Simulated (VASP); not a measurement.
**NbB2 with LDA: from relaxation to properties**

What structure and properties does LDA give NbB2, and how near are they to the measured ones? The steps: full relaxation (LDA), second relaxation, density, ELF and potential (LDA), bands along the symmetry lines (LDA), total and projected DOS (LDA), zone-centre phonons (LDA) and core-level energies (LDA). The start is a cell from a database of measured crystal structures.

Method: LDA; plane waves and PAW (Nb_sv, B), in VASP 6.6.1.

Experimental background.

“High critical field superconductivity at ambient pressure in MoB2 stabilized in the P6/mmm structure via Nb substitution” (2023, arxiv:2212.14869) quotes from earlier work for NbB2, AlB2-type hexagonal (earlier experiment): lattice constant a 3.1024 Å [literature value quoted from ref. 28]; lattice constant c 3.3196 Å [literature value quoted from ref. 28].

The database entry behind the starting cell differs from later determinations by our own check (an axis about 1.2 % long against later determinations), so it need not match the best structure at ambient conditions.

## 1. Starting point

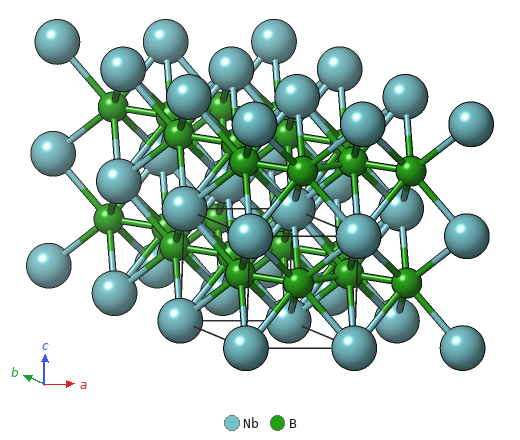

The starting structure, seen slightly off an axis (niobium teal, boron green). 2×3×2 cells are drawn. Some periodic images of atoms are drawn too.

Coordinates:

```cif
data_structure
_symmetry_space_group_name_H-M 'P6/mmm'
_symmetry_Int_Tables_number 191
_cell_length_a 3.0860
_cell_length_b 3.0860
_cell_length_c 3.3060
_cell_angle_alpha 90.000
_cell_angle_beta 90.000
_cell_angle_gamma 120.000
_cell_volume 27.27
loop_
_atom_site_label
_atom_site_type_symbol
_atom_site_symmetry_multiplicity
_atom_site_Wyckoff_symbol
_atom_site_fract_x
_atom_site_fract_y
_atom_site_fract_z
_atom_site_occupancy
Nb1 Nb 1 a 0.00000 0.00000 0.00000 1
B1 B 2 d 0.33333 0.66667 0.50000 1
```

## 2. Full relaxation (LDA)

The start need not lie at this functional's minimum. ISIF = 3 frees volume, shape and positions, and EDIFFG sets the threshold on forces and stress at which the search stops. LDA, the lowest rung, knows the local density alone.

Contents of INCAR:

```
SYSTEM = NbB2
PREC = Accurate
ENCUT = 420
EDIFF = 1E-06
NELM = 100
ISMEAR = 0
SIGMA = 0.05
LREAL = .FALSE.
ALGO = Normal
GGA = CA
NBANDS = 15
LORBIT = 11
LWAVE = .FALSE.
LCHARG = .FALSE.
KPAR = 2
IBRION = 2
NSW = 60
ISIF = 3
EDIFFG = -0.01
```

Contents of POSCAR:

```
NbB2
1.0
    3.0860000000      0.0000000000      0.0000000000
   -1.5430000000      2.6725543961      0.0000000000
    0.0000000000      0.0000000000      3.3060000000
Nb B
1 2
Direct
    0.0000000000      0.0000000000      0.0000000000
    0.3333333333      0.6666666667      0.5000000000
    0.6666666667      0.3333333333      0.5000000000
```

Contents of KPOINTS:

```
Automatic mesh
0
Gamma
10 10 8
0 0 0
```

The projector-augmented-wave data sets are Nb_sv and B (LDA family, release 64).

Run with:

```console
$ mpirun -np 2 vasp_std
```

What it wrote:

```text
[banner, memory and clock lines left out]
running    2 mpi-ranks, on    1 nodes
 distrk:  each k-point on    1 cores,    2 groups
 distr:  one band on    1 cores,    1 groups

 POSCAR found type information on POSCAR NbB
 POSCAR found :  2 types and       3 ions
 LDA part: xc-table for (Slater(with rela. corr.)+CA(PZ))
 , standard interpolation
 POSCAR, INCAR and KPOINTS ok, starting setup
 FFT: planning ... GRIDC
 FFT: planning ... GRID_SOFT
 FFT: planning ... GRID
 WAVECAR not read
 entering main loop
       N       E                     dE             d eps       ncg     rms          rms(c)
DAV:   1     0.122849161921E+03    0.12285E+03   -0.88493E+03  2100   0.107E+03
DAV:   2    -0.263227949368E+02   -0.14917E+03   -0.14489E+03  2639   0.394E+02
DAV:   3    -0.318219557950E+02   -0.54992E+01   -0.54346E+01  3315   0.652E+01
DAV:   4    -0.320300031048E+02   -0.20805E+00   -0.20786E+00  2824   0.118E+01
DAV:   5    -0.320368144164E+02   -0.68113E-02   -0.68101E-02  3403   0.188E+00    0.120E+01
DAV:   6    -0.285358257571E+02    0.35010E+01   -0.14236E+01  3535   0.290E+01    0.274E+00
DAV:   7    -0.285479962049E+02   -0.12170E-01   -0.46756E-01  2549   0.627E+00    0.196E+00
DAV:   8    -0.285441940558E+02    0.38021E-02   -0.68687E-02  3926   0.219E+00    0.334E-01
DAV:   9    -0.285438038453E+02    0.39021E-03   -0.30943E-03  2994   0.556E-01    0.113E-01
DAV:  10    -0.285437346608E+02    0.69185E-04   -0.49176E-04  2910   0.220E-01    0.251E-02
DAV:  11    -0.285437276310E+02    0.70298E-05   -0.39249E-05  3061   0.699E-02    0.106E-02
DAV:  12    -0.285437272613E+02    0.36976E-06   -0.15512E-06  2201   0.115E-02
   1 F= -.28543727E+02 E0= -.28542366E+02  d E =-.285437E+02
 curvature:   0.00 expect dE= 0.000E+00 dE for cont linesearch  0.000E+00
 trial: gam= 0.00000 g(F)=  0.715E-49 g(S)=  0.378E-01 ort = 0.000E+00 (trialstep = 0.100E+01)
 search vector abs. value=  0.378E-01
 bond charge predicted
       N       E                     dE             d eps       ncg     rms          rms(c)
DAV:   1    -0.287814429947E+02   -0.23772E+00   -0.79549E+00  2314   0.404E+01    0.432E+00
DAV:   2    -0.285602827512E+02    0.22116E+00   -0.83777E-01  2857   0.122E+01    0.127E+00
DAV:   3    -0.285296079586E+02    0.30675E-01   -0.10424E-01  3543   0.293E+00    0.507E-01
DAV:   4    -0.285308292246E+02   -0.12213E-02   -0.17392E-02  3623   0.909E-01    0.364E-01
DAV:   5    -0.285342681674E+02   -0.34389E-02   -0.99495E-03  3896   0.769E-01    0.135E-01
DAV:   6    -0.285341865273E+02    0.81640E-04   -0.58174E-04  2878   0.267E-01    0.489E-02
DAV:   7    -0.285341969779E+02   -0.10451E-04   -0.76455E-05  3045   0.924E-02    0.762E-03
DAV:   8    -0.285341976856E+02   -0.70771E-06   -0.24539E-06  2375   0.135E-02
   2 F= -.28534198E+02 E0= -.28532940E+02  d E =0.952958E-02
[...]
3 F= -.28551461E+02 E0= -.28550147E+02  d E =-.773408E-02
[...]
4 F= -.28551461E+02 E0= -.28550147E+02  d E =-.773342E-02
[...]
5 F= -.28551874E+02 E0= -.28550620E+02  d E =-.413777E-03
 trial-energy change:   -0.000414  1 .order   -0.000414   -0.000663   -0.000165
 step:   1.1736(harm=  1.1736)  dis= 0.00000  next Energy=   -28.551902 (dE=-0.441E-03)
 bond charge predicted
       N       E                     dE             d eps       ncg     rms          rms(c)
DAV:   1    -0.285519949646E+02   -0.12010E-03   -0.59002E-03  2401   0.801E-01    0.573E-02
DAV:   2    -0.285519213871E+02    0.73577E-04   -0.21720E-04  2590   0.131E-01    0.296E-02
DAV:   3    -0.285518971914E+02    0.24196E-04   -0.77786E-05  3230   0.722E-02    0.359E-03
DAV:   4    -0.285518970706E+02    0.12083E-06   -0.20606E-06  2196   0.128E-02
   6 F= -.28551897E+02 E0= -.28550665E+02  d E =-.436393E-03
 curvature:  -0.60 expect dE=-0.507E-05 dE for cont linesearch -0.262E-06
 trial: gam= 0.01655 g(F)=  0.320E-49 g(S)=  0.843E-05 ort =-0.183E-04 (trialstep = 0.940E+00)
 search vector abs. value=  0.803E-05
 reached required accuracy - stopping structural energy minimisation
```

Elapsed: 14 s, on 2 MPI ranks of Intel Xeon 6975P-C (Granite Rapids), shared host; peak memory 0.26 GiB.

The logs omit lines about the potential files and the build; timing stands in the text.

Parts of OUTCAR (step 2):

```text
ion  position               nearest neighbor table
   1  0.000  0.000  0.000-   2 2.43   3 2.43   2 2.43   3 2.43   3 2.43   3 2.43   2 2.43   2 2.43
                             3 2.43   3 2.43   2 2.43   2 2.43
   2  0.333  0.667  0.500-   3 1.78   3 1.78   3 1.78   1 2.43   1 2.43   1 2.43   1 2.43   1 2.43
                             1 2.43
   3  0.667  0.333  0.500-   2 1.78   2 1.78   2 1.78   1 2.43   1 2.43   1 2.43   1 2.43   1 2.43
                             1 2.43

  LATTYP: Found a hexagonal cell.
 ALAT       =     3.0860000000
 C/A-ratio  =     1.0712896954

 Subroutine GETGRP returns: Found 24 space group operations
 (whereof 24 operations were pure point group operations)

The static configuration has the point symmetry D_6h.

 Found     70 irreducible k-points:

   k-points           NKPTS =     70   k-points in BZ     NKDIM =     70   number of bands    NBANDS=     15

   dimension x,y,z NGX =    24 NGY =   24 NGZ =   24
   dimension x,y,z NGXF=    48 NGYF=   48 NGZF=   48

   ENCUT  =  420.0 eV  30.87 Ry    5.56 a.u.   5.16  5.16  5.52*2*pi/ulx,y,z

   NELECT =      19.0000    total number of electrons

 k-points in reciprocal lattice and weights: Automatic mesh
   0.00000000  0.00000000  0.00000000       0.001
   0.10000000  0.00000000  0.00000000       0.007
   0.20000000  0.00000000  0.00000000       0.007
   0.30000000 -0.00000000  0.00000000       0.007
   0.40000000  0.00000000  0.00000000       0.007
   0.50000000 -0.00000000  0.00000000       0.004
   0.10000000  0.10000000  0.00000000       0.007
   0.20000000  0.10000000  0.00000000       0.015
   0.30000000  0.10000000  0.00000000       0.015
[...]
0.40000000  0.20000000  0.50000000       0.007
   0.30000000  0.30000000  0.50000000       0.007

 average (electrostatic) potential at core
       1 -76.1622       2 -25.5866       3 -25.5866

 E-fermi :  12.8980

 k-point     1 :       0.0000    0.0000    0.0000
  band No.  band energies     occupation
    ...
      5      -1.3766      2.00000
      6       8.4736      2.00000
      7       8.4736      2.00000
      8       8.5252      2.00000
      9       9.8341      2.00000
     10      14.2471      0.00000
     11      14.2471      0.00000
     12      16.1967      0.00000
     13      16.1967      0.00000
     14      17.2833      0.00000
    ...

 k-point     2 :       0.1000    0.0000    0.0000
  band No.  band energies     occupation
    ...
      5      -1.1673      2.00000
      6       7.9827      2.00000
      7       8.5399      2.00000
      8       8.6815      2.00000
      9       9.4798      2.00000
     10      14.1434      0.00000
     11      14.7534      0.00000
     12      15.0890      0.00000
     13      15.3717      0.00000
     14      18.2080      0.00000
    ...

 k-point     3 :       0.2000    0.0000    0.0000
  band No.  band energies     occupation
    ...
      5      -0.5739      2.00000
      6       6.8562      2.00000
      7       8.6619      2.00000
      8       8.7895      2.00000
      9       8.9629      2.00000
     10      13.8868      0.00000
     11      14.0276      0.00000
     12      14.7878      0.00000
     13      15.5849      0.00000
     14      18.9921      0.00000
    ...

  Total        0.0108515      0.0108515      0.0169908      0.0000000     -0.0000000      0.0000000
  in kB        0.6488995      0.6488995      1.0160179      0.0000000     -0.0000000      0.0000000
  external PRESSURE =       0.7712723 kB  Pullay stress =       0.0000000 kB

  energy-cutoff  :      420.00
  volume of cell :       26.79
      direct lattice vectors                 reciprocal lattice vectors
     3.074911098 -0.000000000  0.000000000     0.325212654  0.187761614  0.000000000
    -1.537455549  2.662951125  0.000000000    -0.000000000  0.375523227  0.000000000
    -0.000000000 -0.000000000  3.272100393    -0.000000000 -0.000000000  0.305614095

 POSITION                                       TOTAL-FORCE (eV/Angst)
 -----------------------------------------------------------------------------------
     -0.00000      0.00000      0.00000        -0.000000     -0.000000      0.000000
     -0.00000      1.77530      1.63605        -0.000000      0.000000     -0.000000
      1.53746      0.88765      1.63605         0.000000     -0.000000      0.000000
 -----------------------------------------------------------------------------------
    total drift:                               -0.000000      0.000000     -0.000000

  FREE ENERGIE OF THE ION-ELECTRON SYSTEM (eV)
  ---------------------------------------------------
  free  energy   TOTEN  =       -28.5518970706 eV

  energy  without entropy=      -28.5494329953  energy(sigma->0) =      -28.55066503

 reached required accuracy - stopping structural energy minimisation

 total charge
# of ion       s       p       d       tot
------------------------------------------
    1        2.157   6.065   2.625  10.848
    2        0.669   1.337   0.000   2.006
    3        0.669   1.337   0.000   2.006
--------------------------------------------------
tot          3.495   8.739   2.625  14.859

[... 3 further parts left out ...]
```

CONTCAR:

```
NbB2
   1.00000000000000
     3.0749110978068384   -0.0000000000000000    0.0000000000000000
    -1.5374555489034192    2.6629511251004105    0.0000000000000000
    -0.0000000000000000   -0.0000000000000000    3.2721003932636270
  Nb              B
     1     2
Direct
     0.0000000000000000    0.0000000000000000    0.0000000000000000
     0.3333333332999970    0.6666666667000030    0.5000000000000000
     0.6666666667000030    0.3333333332999970    0.5000000000000000
```

This run has no spin polarisation. Its electron count is odd, so without a moment it is a metal by construction. The run keeps the 24 symmetry operations of its start, so it cannot find a distortion of lower symmetry.

The steps of the relaxation:

```tsv
step	energy less that of the first step (eV)	largest force (eV/Å)	pressure (GPa)	volume (Å³)
1	0.0000	0.0000	-5.16	27.27
2	0.0095	0.0000	8.47	26.13
3	-0.0077	0.0000	0.05	26.80
4	-0.0077	0.0000	0.13	26.79
5	-0.0081	0.0000	0.11	26.79
6	-0.0082	0.0000	0.08	26.79
```

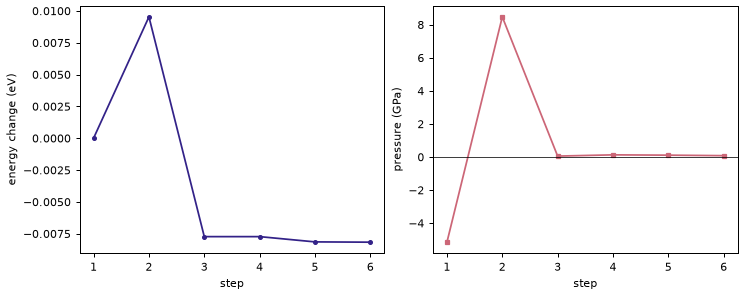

Energy and pressure along the relaxation.

```tsv
conventional cell, symmetrised	before	after	change
a (Å)	3.086	3.075	-0.4 %
b (Å)	3.086	3.075	-0.4 %
c (Å)	3.306	3.272	-1.0 %
volume (Å³/atom)	9.09	8.93	-1.7 %
```

The relaxed structure:

```cif
data_structure
_symmetry_space_group_name_H-M 'P 1'
_symmetry_Int_Tables_number 1
_cell_length_a 3.0749
_cell_length_b 3.0749
_cell_length_c 3.2721
_cell_angle_alpha 90.000
_cell_angle_beta 90.000
_cell_angle_gamma 120.000
_cell_volume 26.79
loop_
_atom_site_label
_atom_site_type_symbol
_atom_site_fract_x
_atom_site_fract_y
_atom_site_fract_z
_atom_site_occupancy
Nb1 Nb 0.00000 0.00000 0.00000 1
B2 B 0.33333 0.66667 0.50000 1
B3 B 0.66667 0.33333 0.50000 1
```

This step gave:

- electrons: 19
- bands: 15
- irreducible k-points: 70
- symmetry operations: 24
- free energy (TOTEN): -28.55 eV
- energy at zero smearing: -28.55 eV
- Fermi energy: 12.90 eV
- pressure: 0.07713 GPa
- metallic: yes
- SCF cycles over all ionic steps: 41

It ends with forces that vanish by symmetry and a pressure of 0.08 GPa. The volume lies -1.7 % from that of the database's start, which holds the thermal and zero-point expansion of its experiment.

## 3. Second relaxation

The basis stayed that of the start cell while the cell moved. A rerun from the cell reached resets it; the error of the finite cutoff stays.

INCAR is that of step 2.

Contents of POSCAR:

```
NbB2
1.0
    3.0749110978      0.0000000000      0.0000000000
   -1.5374555489      2.6629511251      0.0000000000
    0.0000000000      0.0000000000      3.2721003933
Nb B
1 2
Direct
    0.0000000000      0.0000000000      0.0000000000
    0.3333333333      0.6666666667      0.5000000000
    0.6666666667      0.3333333333      0.5000000000
```

KPOINTS is that of step 2.

Run with:

```console
$ mpirun -np 2 vasp_std
```

What it wrote:

```text
[... set-up lines as in an earlier step ...]
 entering main loop
       N       E                     dE             d eps       ncg     rms          rms(c)
DAV:   1     0.124043567727E+03    0.12404E+03   -0.87790E+03  2108   0.107E+03
DAV:   2    -0.260441316737E+02   -0.15009E+03   -0.14516E+03  2660   0.392E+02
DAV:   3    -0.318049231818E+02   -0.57608E+01   -0.56103E+01  3265   0.655E+01
DAV:   4    -0.320350038156E+02   -0.23008E+00   -0.22988E+00  2887   0.123E+01
DAV:   5    -0.320423299159E+02   -0.73261E-02   -0.73252E-02  3356   0.194E+00    0.123E+01
DAV:   6    -0.285414559477E+02    0.35009E+01   -0.13905E+01  3535   0.291E+01    0.287E+00
DAV:   7    -0.285547938828E+02   -0.13338E-01   -0.44277E-01  2457   0.614E+00    0.202E+00
DAV:   8    -0.285514468399E+02    0.33470E-02   -0.69210E-02  3959   0.227E+00    0.338E-01
DAV:   9    -0.285508566481E+02    0.59019E-03   -0.38240E-03  3145   0.649E-01    0.110E-01
DAV:  10    -0.285507472329E+02    0.10942E-03   -0.62209E-04  2972   0.241E-01    0.227E-02
DAV:  11    -0.285507405484E+02    0.66846E-05   -0.45936E-05  3100   0.728E-02    0.122E-02
DAV:  12    -0.285507402928E+02    0.25554E-06   -0.11456E-06  2278   0.994E-03
   1 F= -.28550740E+02 E0= -.28549509E+02  d E =-.285507E+02
 curvature:   0.00 expect dE= 0.000E+00 dE for cont linesearch  0.000E+00
 trial: gam= 0.00000 g(F)=  0.205E-48 g(S)=  0.637E-05 ort = 0.000E+00 (trialstep = 0.100E+01)
 search vector abs. value=  0.637E-05
 reached required accuracy - stopping structural energy minimisation
```

Run time: 4.8 s. Hardware: 2 MPI ranks; peak memory 0.26 GiB.

From OUTCAR (step 3):

```text
  LATTYP: Found a hexagonal cell.
 ALAT       =     3.0749110978
 C/A-ratio  =     1.0641284542

The static configuration has the point symmetry D_6h.

 Found     70 irreducible k-points:

   ENCUT  =  420.0 eV  30.87 Ry    5.56 a.u.   5.14  5.14  5.47*2*pi/ulx,y,z

   NELECT =      19.0000    total number of electrons

 E-fermi :  12.8983

 k-point     1 :       0.0000    0.0000    0.0000
  band No.  band energies     occupation
    ...
      5      -1.3762      2.00000
      6       8.4736      2.00000
      7       8.4736      2.00000
      8       8.5252      2.00000
      9       9.8343      2.00000
     10      14.2470      0.00000
     11      14.2470      0.00000
     12      16.1967      0.00000
     13      16.1967      0.00000
     14      17.2833      0.00000
    ...

 k-point     2 :       0.1000   -0.0000    0.0000
  band No.  band energies     occupation
    ...
      5      -1.1668      2.00000
      6       7.9828      2.00000
      7       8.5400      2.00000
      8       8.6817      2.00000
      9       9.4800      2.00000
     10      14.1437      0.00000
     11      14.7535      0.00000
     12      15.0891      0.00000
     13      15.3717      0.00000
     14      18.2081      0.00000
    ...

  Total        0.0090566      0.0090566      0.0152275      0.0000000     -0.0000000     -0.0000000
  in kB        0.5415692      0.5415692      0.9105764      0.0000000     -0.0000000     -0.0000000
  external PRESSURE =       0.6645716 kB  Pullay stress =       0.0000000 kB

  energy-cutoff  :      420.00
  volume of cell :       26.79
      direct lattice vectors                 reciprocal lattice vectors
     3.074911098  0.000000000  0.000000000     0.325212654  0.187761614  0.000000000
    -1.537455549  2.662951125  0.000000000     0.000000000  0.375523227  0.000000000
     0.000000000  0.000000000  3.272100393     0.000000000  0.000000000  0.305614095

 POSITION                                       TOTAL-FORCE (eV/Angst)
 -----------------------------------------------------------------------------------
      0.00000      0.00000      0.00000        -0.000000      0.000000      0.000000
     -0.00000      1.77530      1.63605         0.000000     -0.000000      0.000000
      1.53746      0.88765      1.63605        -0.000000      0.000000      0.000000
 -----------------------------------------------------------------------------------
    total drift:                               -0.000000      0.000000      0.000000

  FREE ENERGIE OF THE ION-ELECTRON SYSTEM (eV)
  ---------------------------------------------------
  free  energy   TOTEN  =       -28.5507402928 eV

  energy  without entropy=      -28.5482767321  energy(sigma->0) =      -28.54950851

 total charge
# of ion       s       p       d       tot
------------------------------------------
    1        2.157   6.066   2.626  10.848
    2        0.669   1.337   0.000   2.006
    3        0.669   1.337   0.000   2.006
--------------------------------------------------
tot          3.495   8.739   2.626  14.860

[... 4 parts as in an earlier step ...]

[... 7 further parts left out ...]
```

CONTCAR:

```
NbB2
   1.00000000000000
     3.0749110977999998    0.0000000000000000    0.0000000000000000
    -1.5374555488999999    2.6629511251000002    0.0000000000000000
     0.0000000000000000    0.0000000000000000    3.2721003933000001
  Nb              B
     1     2
Direct
     0.0000000000000000    0.0000000000000000    0.0000000000000000
     0.3333333332999970    0.6666666667000030    0.5000000000000000
     0.6666666667000030    0.3333333332999970    0.5000000000000000
```

Little changed from the start: no atom moved by 0.005 Å and no cell edge by 0.1 %.

Numbers from this step:

```
pressure                        : 0.06646 GPa
SCF cycles over all ionic steps : 12
```

It ends with forces that vanish by symmetry and a pressure of 0.07 GPa. The volume moved by under 0.01 %: the run met its threshold at the first step.

[end of part 1 of 3]

[Lines on the potential files, build, host, timing and source positions are cut from VASP's logs without a mark.]

[Logs are printed without paths, hosts, clocks, repeated set-up lines and the standing remarks that a program may print on its own settings, such as how far it seeks lower states.]

[Hosts, paths, dates, database ids (printed as entryN), source tags and the programs' standing remarks are cut or masked in the printed files.]

[A measured line is paired with the nearest computed mode of its activity, which favours agreement.]

[In band tables of VASP the shares of atoms and orbitals are scaled to a sum of 1 inside the atoms' spheres.]
